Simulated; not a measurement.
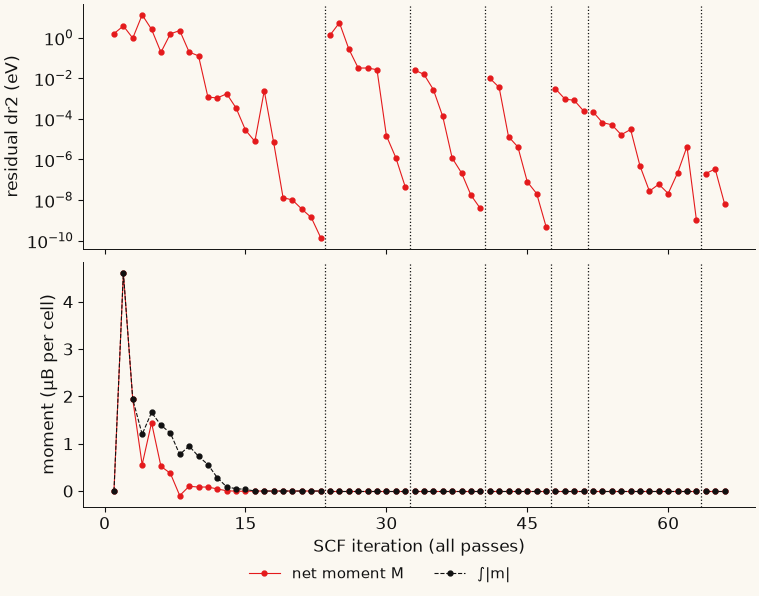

The plot shows the SCF iterations of a calculation: density residual dr2, magnetic moments. The run starts with a semilocal functional; after that each stretch between dotted lines is one SCF of the hybrid functional between two exact rebuilds of the exchange operator by the outer loop. The program stopped pass 5 early, since the exchange operator was about to change. dr2 is the charge part; the magnetisation has a residual of its own.

The run: TiFe (Pm-3m, 2 atoms in the cell), by the program, DFT, PBE0, PAW, plane waves, scalar-relativistic; cutoff 420 eV, 5×5×5 k-mesh, Gaussian smearing of 0.05 eV, collinear spins.
Setting under test: spin on, no moments typed (the program seeds its own), no search for lower states.

> Was self-consistency reached?

The run converged; it took 66 iterations in all. There are 7 passes, of 23, 9, 8, 7, 4, 12 and 3 iterations. In pass 1 (steps counted along the axis), the residual falls unevenly and jumps up by a factor of two or more 4 times on the way down, most sharply at step 17 (by a factor of about 300). Each pass of the outer loop starts from a smaller residual than the one before, as the exchange operator settles.

> What happens to the magnetisation?

The net moment stays near 0.0 μB per cell, with excursions between −0.1 and 4.6 on the way. ∫|m| ends at 0.0 μB, so the magnetism dies out.

Run time: the run behind this (2 atoms in its input) needed 10 s of wall time on 4 threads of Arm Neoverse V1, with a peak memory of 0.78 GiB. Launch command: `dft run input.yaml --threads 4 --pin off --max-ram 10240MiB --backend cpu --events-out ev --progress --plain --runs-dir out`. The host was shared with other jobs. The program was a development build.
